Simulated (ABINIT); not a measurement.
La2O3 (P-3m1), treated twice.

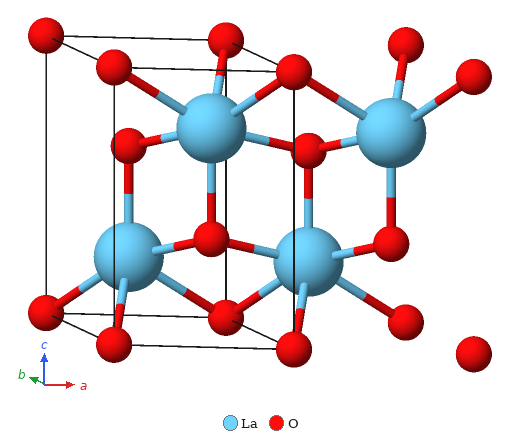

The structure (lanthanum blue, oxygen red). Bonds to atoms that aren't drawn are left out. 2×1×1 cells are drawn. Some periodic images of atoms are drawn too.

```xyz
5
Lattice="3.9308 0.0000 0.0000 -1.9654 3.4042 0.0000 0.0000 0.0000 6.1120" Properties=species:S:1:pos:R:3 pbc="T T T"
La    1.9654    1.1347    4.6070
La    0.0000    2.2694    1.5050
O     1.9654    1.1347    2.1643
O     0.0000    2.2694    3.9477
O     0.0000    0.0000    0.0000
```

The cell and positions are those that the Materials Project relaxed with its own functionals (PBE, PBE+U or r2SCAN), kept fixed. Spin-orbit coupling is left out unless a run names it.

The first (ABINIT, G0W0 on PBE, norm-conserving files, 3×3×2 mesh, 119 bands, screening to 130.6 eV, Godby-Needs plasmon pole) moved the gap on the mesh from 3.94 eV to 5.09 eV.

Question: What gap does the second give (ABINIT, evGW0 on PBE, norm-conserving files, 3×3×2 mesh, 119 bands, screening to 130.6 eV, Godby-Needs plasmon pole, carried to self-consistency)?

5.24 eV, that is +0.15 eV from the first. Updating the levels in G widens the gap a little.

A denser mesh or path gives a starting gap of 3.85 eV: the GW mesh misses a band edge, so its gaps are not the fundamental one.

The 3×3×2 mesh is coarse for this cell, which bears on the long-range parts of exchange and screening.

Wall times in the study that this comes from, which may hold more runs than are used here (ABINIT, PBE, La2O3, 5 atoms, cutoff 50 Ha), all on 4 MPI ranks of Arm Neoverse V1, shared host:

| run | k-mesh | bands | screening cutoff | frequencies | runs | wall time |
| --- | --- | --- | --- | --- | --- | --- |
| SCF | 6×6×4 | – | – | – | 1 | 2.9 min |
| states at fixed density | 3×3×2 | 129 | – | – | 1 | 84 s |
| screening | 3×3×2 | 119 | 4.8 Ha | plasmon pole | 1 | 49 s |
| G0W0 self-energy | 3×3×2 | 119 | 4.8 Ha | plasmon pole | 1 | 20 s |
| evGW0 self-energy, one cycle | 3×3×2 | 119 | 4.8 Ha | plasmon pole | 3 | 96 s each |

Each time is that of one step. Some steps read the files of earlier runs, which need not all be listed here.

[Paths, hosts, dates, memory and timing lines, banners, echoed tables and standing remarks are left out of the program output.]

[Logs are printed without paths, hosts, clocks, repeated set-up lines and the standing remarks that a program may print on its own settings, such as how far it seeks lower states.]

[Runs of the session that timed out or met a known fault of the program may be left out.]

[Hosts, paths, dates, database ids (printed as entryN), source tags and the programs' standing remarks are cut or masked in the printed files.]

[G0W0 gaps are taken among the corrected bands and points alone; a level outside them can change the order at an edge.]

[Where the unnamed code stands beside ABINIT at settings called matched, ABINIT's density can come from a denser mesh and the files from another edition; pairs whose starting gaps differed by over 0.03 eV were left out, so agreement reads better than it is.]
